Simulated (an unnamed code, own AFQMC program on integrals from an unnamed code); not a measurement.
# GaBr+ (quartet): AFQMC on the coupled-cluster ladder at distance Ga1–Br2 = 8.468 Å, cc-pVDZ

Aim: compute GaBr+ (quartet) with auxiliary-field quantum Monte Carlo on the same integrals as coupled cluster, and set the energies side by side.

Program: unnamed code, Gaussian basis, and an in-house AFQMC program on its integrals; all values are calculated. Level of theory: cc-pVDZ, frozen cores. These are calculated values, not measurements.

To be run: PBE (unrestricted); r2SCAN (unrestricted); PBE0 (unrestricted); B3LYP (unrestricted); wB97M-V (unrestricted); B2PLYP (unrestricted); CCSD(T) on UHF; CCSDT(Q) on UHF; Phaseless AFQMC, CISD trial on UHF; Phaseless AFQMC, single-determinant trial on UHF; Phaseless AFQMC, CISD trial on UHF; Free-projection AFQMC, CID trial on UHF.

3 further runs of the same task are left out: 3 that didn't finish. Runs told in other sessions of the task aren't counted.

### 1 The system

The geometry derives from a PBE0/def2-TZVP stationary point (not a proven minimum). One bond is set to the value named and the two fragments are kept rigid. No spin-orbit coupling is included. The filled d shell of Ga, Br may be among the frozen orbitals whatever the setting's name suggests.

2 atoms, charge 1, spin multiplicity 4.

Atoms are counted from 1 here; the program's logs count them from 0.

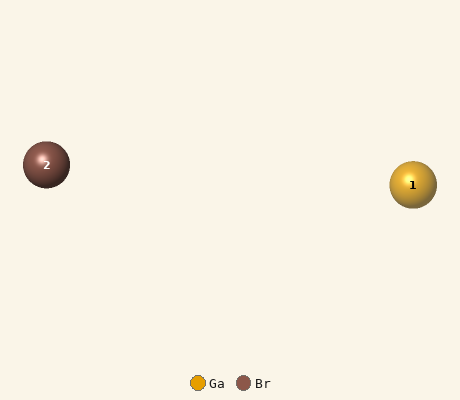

The geometry (gallium amber, bromine brown); atoms are numbered from 1 in the order of the file.

### 2 PBE (unrestricted)

File in.yaml:

```yaml
crystal:
  periodic: [false, false, false]
  atoms:
    - {symbol: Ga, position_ang: [0.000000, 0.000000, 0.000000]}
    - {symbol: Br, position_ang: [0.000000, 0.000000, 8.468000]}
basis:
  gaussian: {orbitals: cc-pVDZ}
total_charge: 1
magnetization: {spin_polarized: true, initial_magnetization: 3}
hamiltonian: {xc: {name: PBE}}
output: {orbitals: {seedname: orbitals}}
```

Started as:

```bash
> dft run in.yaml --threads 1 --pin off --events-out ev --progress --plain --max-ram 1382MiB
```

What it wrote:

```text
Functional definition: PBE
  name "PBE"
  cite "Perdew, Burke & Ernzerhof, Phys. Rev. Lett. 77, 3865 (1996) doi:10.1103/PhysRevLett.77.3865"
  parent pbe
  parameter kappa = 0.804
  parameter beta = 0.06672455060314922
  exchange = pbe_x(kappa = kappa, mu = beta*pi^2/3)
  correlation = pbe_c(beta = beta)
636 factors; integrals over basis functions are off by at most 8.5e-5 eV
mean field evaluation 1: about -122387.7930 eV, gradient 1.7e1 eV
mean field evaluation 2: about -122260.9368 eV, gradient 5.4e1 eV
mean field evaluation 4: about -122388.4214 eV, gradient 1.2e1 eV
mean field evaluation 8: about -122388.4419 eV, gradient 1.2e1 eV
mean field evaluation 16: about -122391.4403 eV, gradient 3.5e-2 eV
mean field evaluation 32: about -122389.6762 eV, gradient 8.6e-1 eV
mean field evaluation 64: about -122391.4268 eV, gradient 3.4e-2 eV
mean field evaluation 96: about -122391.4366 eV, gradient 2.1e-2 eV
mean field evaluation 128: about -122391.4200 eV, gradient 2.0e-2 eV
mean field evaluation 160: about -122389.1723 eV, gradient 8.0e0 eV
mean field evaluation 192: about -122391.4097 eV, gradient 1.2e-1 eV
mean field evaluation 224: about -122391.3165 eV, gradient 2.6e0 eV
mean field -122391.44029196 eV, -4497.8024708319 hartree, gradient 9.5e-6 eV, S^2 3.752255; 14 other end points of the search recorded, 0 dependent functions left out
reference -122391.44033714 eV, -4497.8024724921 hartree; 34, 31 occupied and 20, 23 virtual orbitals, 636 factors
Total energy: -122391.44033714 eV, -4497.8024724921 hartree
```

Run time: 27 s. Hardware: 1 thread of Intel Xeon Platinum 8259CL at 2.50GHz (Skylake/Cascade Lake), shared host.

From the report: ⟨S²⟩ of the determinant 3.752 (pure quartet: 3.75).

### 3 r2SCAN (unrestricted)

in.yaml, as its differences from that of step 2:

```diff
@@ -9,3 +9,2 @@
 magnetization: {spin_polarized: true, initial_magnetization: 3}
-hamiltonian: {xc: {name: PBE}}
-output: {orbitals: {seedname: orbitals}}
+hamiltonian: {xc: {name: r2SCAN}}
```

Launched as before.

What it wrote (excerpt; [...] marks lines left out):

```text
Functional definition: r2SCAN
  name "r2SCAN"
  cite "Furness, Kaplan, Ning, Perdew & Sun, J. Phys. Chem. Lett. 11, 8208 (2020) doi:10.1021/acs.jpclett.0c02405"
  cite "Furness, Kaplan, Ning, Perdew & Sun, J. Phys. Chem. Lett. 11, 9248 (2020) doi:10.1021/acs.jpclett.0c03077"
  parent r2scan
[...]
636 factors; integrals over basis functions are off by at most 8.5e-5 eV
[...]
mean field -122408.84924777 eV, -4498.4422381573 hartree, gradient 1.4e-6 eV, S^2 3.755047; 20 other end points of the search recorded, 0 dependent functions left out
reference -122408.84926332 eV, -4498.4422387290 hartree; 34, 31 occupied and 20, 23 virtual orbitals, 636 factors
Total energy: -122408.84926332 eV, -4498.4422387290 hartree
```

It took 2.3 min on 1 thread of Intel Xeon Platinum 8259CL at 2.50GHz (Skylake/Cascade Lake), shared host.

From the report: ⟨S²⟩ of the determinant 3.755 (pure quartet: 3.75).

### 4 PBE0 (unrestricted)

in.yaml, as its differences from that of step 3:

```diff
@@ -9,2 +9,3 @@
 magnetization: {spin_polarized: true, initial_magnetization: 3}
-hamiltonian: {xc: {name: r2SCAN}}
+hamiltonian: {xc: {name: PBE0}}
+output: {orbitals: {seedname: orbitals}}
```

The command is unchanged.

What it wrote (excerpt; [...] marks lines left out):

```text
Functional definition: PBE0
  name "PBE0"
  cite "Adamo & Barone, J. Chem. Phys. 110, 6158 (1999) doi:10.1063/1.478522"
  cite "Perdew, Burke & Ernzerhof, Phys. Rev. Lett. 77, 3865 (1996) doi:10.1103/PhysRevLett.77.3865"
  parent pbe
[...]
636 factors; integrals over basis functions are off by at most 8.5e-5 eV
[...]
mean field -122394.57609208 eV, -4497.9177093607 hartree, gradient 7.9e-6 eV, S^2 3.753779; 15 other end points of the search recorded, 0 dependent functions left out
reference -122394.57612572 eV, -4497.9177105968 hartree; 34, 31 occupied and 20, 23 virtual orbitals, 636 factors
Total energy: -122394.57612572 eV, -4497.9177105968 hartree
```

It took 44 s on 1 thread of Intel Xeon Platinum 8259CL at 2.50GHz (Skylake/Cascade Lake), shared host.

From the report: ⟨S²⟩ of the determinant 3.754 (pure quartet: 3.75).

### 5 B3LYP (unrestricted)

in.yaml, as its differences from that of step 4:

```diff
@@ -9,3 +9,2 @@
 magnetization: {spin_polarized: true, initial_magnetization: 3}
-hamiltonian: {xc: {name: PBE0}}
-output: {orbitals: {seedname: orbitals}}
+hamiltonian: {xc: {name: B3LYP}}
```

Same command.

What it wrote (excerpt; [...] marks lines left out):

```text
Functional definition: B3LYP
  name "B3LYP"
  cite "Stephens, Devlin, Chabalowski & Frisch, J. Phys. Chem. 98, 11623 (1994) doi:10.1021/j100096a001"
  cite "Becke, Phys. Rev. A 38, 3098 (1988) doi:10.1103/PhysRevA.38.3098"
  cite "Lee, Yang & Parr, Phys. Rev. B 37, 785 (1988) doi:10.1103/PhysRevB.37.785"
  cite "Vosko, Wilk & Nusair, Can. J. Phys. 58, 1200 (1980) doi:10.1139/p80-159"
[...]
636 factors; integrals over basis functions are off by at most 8.5e-5 eV
[...]
mean field -122411.85155587 eV, -4498.5525709452 hartree, gradient 2.6e-6 eV, S^2 3.752940; 14 other end points of the search recorded, 0 dependent functions left out
reference -122411.85183760 eV, -4498.5525812985 hartree; 34, 31 occupied and 20, 23 virtual orbitals, 636 factors
Total energy: -122411.85183760 eV, -4498.5525812985 hartree
```

Run time: 55 s. Hardware: 1 thread of Intel Xeon Platinum 8259CL at 2.50GHz (Skylake/Cascade Lake), shared host.

From the report: ⟨S²⟩ of the determinant 3.753 (pure quartet: 3.75).

### 6 wB97M-V (unrestricted)

in.yaml, as its differences from that of step 5:

```diff
@@ -9,2 +9,3 @@
 magnetization: {spin_polarized: true, initial_magnetization: 3}
-hamiltonian: {xc: {name: B3LYP}}
+hamiltonian: {xc: {name: wB97M-V}}
+output: {orbitals: {seedname: orbitals}}
```

Same command.

What it wrote (excerpt; [...] marks lines left out):

```text
Functional definition: wB97M-V
  name "wB97M-V"
  cite "Mardirossian & Head-Gordon, J. Chem. Phys. 144, 214110 (2016) doi:10.1063/1.4952647"
  cite "Becke, J. Chem. Phys. 107, 8554 (1997) doi:10.1063/1.475007"
  cite "Vydrov & Van Voorhis, J. Chem. Phys. 133, 244103 (2010) doi:10.1063/1.3521275"
  # Of w^i u^j: cxij and so on, Table III.
[...]
  gx(w, u) = 1 - cx + cx01*u + cx10*w
  gss(w, u) = css00 + css04*u^4 + css10*w + css20*w^2 + css43*w^4*u^3
  gos(w, u) = cos00 + cos10*w + (cos20 + cos21*u)*w^2 + (cos60 + cos61*u)*w^6
[...]
      + integral(e_c_pw_mod_opposite_spin*gos(b97_w_opposite, b97_u_opposite)) + vv10(b, c)
636 factors; integrals over basis functions are off by at most 8.5e-5 eV
133 factors; integrals over basis functions are off by at most 1.9e-5 eV
[...]
mean field -122402.18891599 eV, -4498.1974754790 hartree, gradient 7.0e-6 eV, S^2 3.754552; 3 other end points of the search recorded, 0 dependent functions left out
reference -122402.18895964 eV, -4498.1974770831 hartree; 34, 31 occupied and 20, 23 virtual orbitals, 636 factors
Total energy: -122402.18895964 eV, -4498.1974770831 hartree
```

Run time: 54 s. Hardware: 1 thread of Intel Xeon Platinum 8259CL at 2.50GHz (Skylake/Cascade Lake), shared host; peak memory 0.3 GiB.

From the report: ⟨S²⟩ of the determinant 3.755 (pure quartet: 3.75).

### 7 B2PLYP (unrestricted)

in.yaml, as its differences from that of step 6:

```diff
@@ -9,3 +9,3 @@
 magnetization: {spin_polarized: true, initial_magnetization: 3}
-hamiltonian: {xc: {name: wB97M-V}}
-output: {orbitals: {seedname: orbitals}}
+hamiltonian: {xc: {name: B2PLYP}}
+correlation: {electrons: outside_noble_gas}
```

Same command.

What it wrote (excerpt; [...] marks lines left out):

```text
Functional definition: B2PLYP
  name "B2PLYP"
  cite "Grimme, J. Chem. Phys. 124, 034108 (2006) doi:10.1063/1.2148954"
  cite "Becke, Phys. Rev. A 38, 3098 (1988) doi:10.1103/PhysRevA.38.3098"
  cite "Lee, Yang & Parr, Phys. Rev. B 37, 785 (1988) doi:10.1103/PhysRevB.37.785"
[...]
636 factors; integrals over basis functions are off by at most 8.5e-5 eV
[...]
mean field -122385.43835226 eV, -4497.5819036159 hartree, gradient 3.1e-8 eV, S^2 3.756463; 10 other end points of the search recorded, 0 dependent functions left out
28 core orbitals not correlated: weight in the atoms' cores, before any rotation towards them, 1.000 or more for the frozen orbitals, at most 0.000 for the correlated occupied ones
reference -122385.43852873 eV, -4497.5819101011 hartree; 6, 3 occupied and 20, 23 virtual orbitals, 636 factors
second order -3.71305369 eV of doubles, -0.00000000 eV of singles
Total energy: -122386.44105323 eV, -4497.6187521968 hartree
```

Wall time 43 s (1 thread of Intel Xeon Platinum 8259CL at 2.50GHz (Skylake/Cascade Lake), shared host).

From the report: ⟨S²⟩ of the determinant 3.756 (pure quartet: 3.75).

### 8 CCSD(T) on UHF

in.yaml, as its differences from that of step 7:

```diff
@@ -9,3 +9,2 @@
 magnetization: {spin_polarized: true, initial_magnetization: 3}
-hamiltonian: {xc: {name: B2PLYP}}
-correlation: {electrons: outside_noble_gas}
+correlation: {method: ccsd_t, electrons: outside_noble_gas, hamiltonian_folder: ham}
```

Same command.

What it wrote (excerpt; [...] marks lines left out):

```text
Functional definition: HF
  name "HF"
  cite "Fock, Z. Phys. 61, 126 (1930) doi:10.1007/BF01340294"
  parent pbe
[...]
636 factors; integrals over basis functions are off by at most 8.5e-5 eV
[...]
mean field -122320.46939689 eV, -4495.1943385436 hartree, gradient 7.5e-10 eV, S^2 3.756548; 32 other end points of the search recorded, 0 dependent functions left out
determinant -122320.46939689 eV, -4495.1943385436 hartree, with singles and doubles -122323.46366220 eV, -4495.3043757642 hartree
determinant -122320.46905819 eV, -4495.1943260968 hartree, with singles and doubles -122323.46333804 eV, -4495.3043638514 hartree
determinant -122320.46793426 eV, -4495.1942847930 hartree, with singles and doubles -122323.46226678 eV, -4495.3043244835 hartree
determinant -122320.44860179 eV, -4495.1935743378 hartree, with singles and doubles -122323.44368955 eV, -4495.3036417829 hartree
[...]
determinant -122319.67296781 eV, -4495.1650703147 hartree, with singles and doubles -122323.25381143 eV, -4495.2966638907 hartree
determinant -122319.62132651 eV, -4495.1631725321 hartree, with singles and doubles -122323.20477263 eV, -4495.2948617481 hartree
determinant -122319.62074418 eV, -4495.1631511319 hartree, with singles and doubles -122323.20423291 eV, -4495.2948419136 hartree
determinant -122319.62033223 eV, -4495.1631359930 hartree, with singles and doubles -122323.20386590 eV, -4495.2948284263 hartree
28 core orbitals not correlated: weight in the atoms' cores, before any rotation towards them, 1.000 or more for the frozen orbitals, at most 0.000 for the correlated occupied ones
reference -122320.46939689 eV, -4495.1943385436 hartree; 6, 3 occupied and 20, 23 virtual orbitals, 636 factors
second order -2.56740400 eV of doubles, -0.00000000 eV of singles
cycle   1  -2.99427363 eV  change   -5.1e-7 eV  update   3.0e-6
perturbative correction -0.02295119 eV, -0.0008434407 hartree
Total energy: -122323.48662171 eV, -4495.3052195106 hartree
```

It took 88 s on 1 thread of Intel Xeon Platinum 8259CL at 2.50GHz (Skylake/Cascade Lake), shared host.

From the report: ⟨S²⟩ of the determinant 3.757 (pure quartet: 3.75); correlation -3.0172 eV; T1 0.005; largest double amplitude 0.05.

This run also writes the integrals to the folder ham.

### 9 CCSDT(Q) on UHF

in.yaml, as its differences from that of step 8:

```diff
@@ -9,2 +9,2 @@
 magnetization: {spin_polarized: true, initial_magnetization: 3}
-correlation: {method: ccsd_t, electrons: outside_noble_gas, hamiltonian_folder: ham}
+correlation: {method: ccsdt_q, electrons: outside_noble_gas}
```

Launched as before.

What it wrote (excerpt; [...] marks lines left out):

```text
Functional definition: HF
  name "HF"
  cite "Fock, Z. Phys. 61, 126 (1930) doi:10.1007/BF01340294"
  parent pbe
[...]
963 factors; integrals over basis functions are off by at most 3.5e-8 eV
[...]
mean field -122320.46939643 eV, -4495.1943385268 hartree, gradient 1.7e-10 eV, S^2 3.756548; 31 other end points of the search recorded, 0 dependent functions left out
determinant -122320.46939643 eV, -4495.1943385268 hartree, with singles and doubles -122323.46365871 eV, -4495.3043756360 hartree
determinant -122320.46905811 eV, -4495.1943260936 hartree, with singles and doubles -122323.46333503 eV, -4495.3043637409 hartree
determinant -122320.46793539 eV, -4495.1942848346 hartree, with singles and doubles -122323.46226380 eV, -4495.3043243740 hartree
determinant -122320.44860291 eV, -4495.1935743791 hartree, with singles and doubles -122323.44368644 eV, -4495.3036416686 hartree
[...]
determinant -122319.62134171 eV, -4495.1631730905 hartree, with singles and doubles -122323.20478606 eV, -4495.2948622417 hartree
determinant -122319.62075937 eV, -4495.1631516902 hartree, with singles and doubles -122323.20424605 eV, -4495.2948423966 hartree
determinant -122319.62034782 eV, -4495.1631365660 hartree, with singles and doubles -122323.20387935 eV, -4495.2948289206 hartree
28 core orbitals not correlated: weight in the atoms' cores, before any rotation towards them, 1.000 or more for the frozen orbitals, at most 0.000 for the correlated occupied ones
reference -122320.46939643 eV, -4495.1943385268 hartree; 6, 3 occupied and 20, 23 virtual orbitals, 963 factors
second order -2.56739842 eV of doubles, -0.00000000 eV of singles
cycle   1  -2.90069496 eV  change   -3.3e-1 eV  update   3.7e-2
[...]
cycle 112  -3.02148713 eV  change  -9.9e-12 eV  update   1.0e-6
perturbative correction -0.00367818 eV, -0.0001351708 hartree
Total energy: -122323.49456175 eV, -4495.3055113017 hartree
```

Wall time 2.3 min (1 thread of Intel Xeon Platinum 8259CL at 2.50GHz (Skylake/Cascade Lake), shared host); peak memory 0.29 GiB.

From the report: ⟨S²⟩ of the determinant 3.757 (pure quartet: 3.75); correlation -3.0252 eV; T1 0.004; largest double amplitude 0.05.

[end of part 1 of 2]
